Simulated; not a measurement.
# SiO₂: Seebeck coefficient, conductivity and power factor with electrons

SiO₂ in the tetragonal space group P4₂/mnm, with a = 4.195 Å and c = 2.678 Å, at 600 K. The bands were computed in the unnamed code with r²SCAN on 10 × 10 × 16 k-points. The curves assume rigid bands and one relaxation time τ for all carriers. The cell was relaxed with PBEsol.

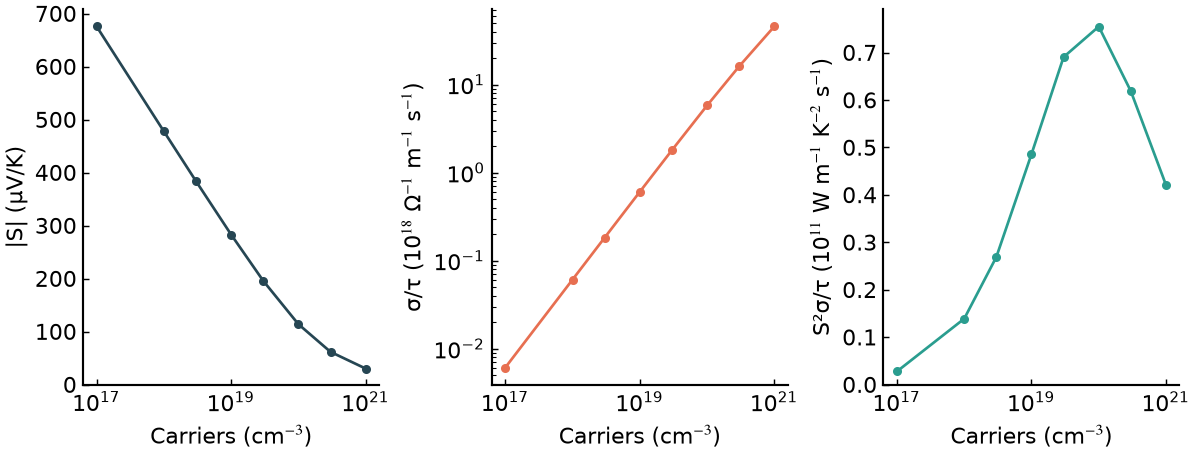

More electrons conduct better but lower |S|; S²σ weighs the two. Of the dopings shown, 10²⁰ cm⁻³ gives the largest S²σ/τ, 7.55 × 10¹⁰ W m⁻¹ K⁻² s⁻¹, with |S| = 114 µV/K. To turn this into a power factor one needs τ, which these bands don't give: with τ = 10 fs it would be 7.6 µW cm⁻¹ K⁻². A crystal with so wide a gap can hardly be doped like this; the curves show what its bands alone would give. SiO₂ usually takes another structure.

Wall times in the study that this comes from, which may hold more runs than are used here (unnamed code, r2SCAN, SiO2, 6 atoms, k-mesh 6×6×8, cutoff 600 eV), all on 4 threads of Arm Neoverse V1, shared host:

| run | dense mesh | wall time |
| --- | --- | --- |
| SCF | – | 3.6 s |
| SCF, dense-mesh levels and bands, from a saved state | 10×10×16 | 8.6 s |
| SCF and states at listed k-points, from a saved state | – | 5.2 s |

Each time is that of one step. Some steps read the files of earlier runs, which need not all be listed here.
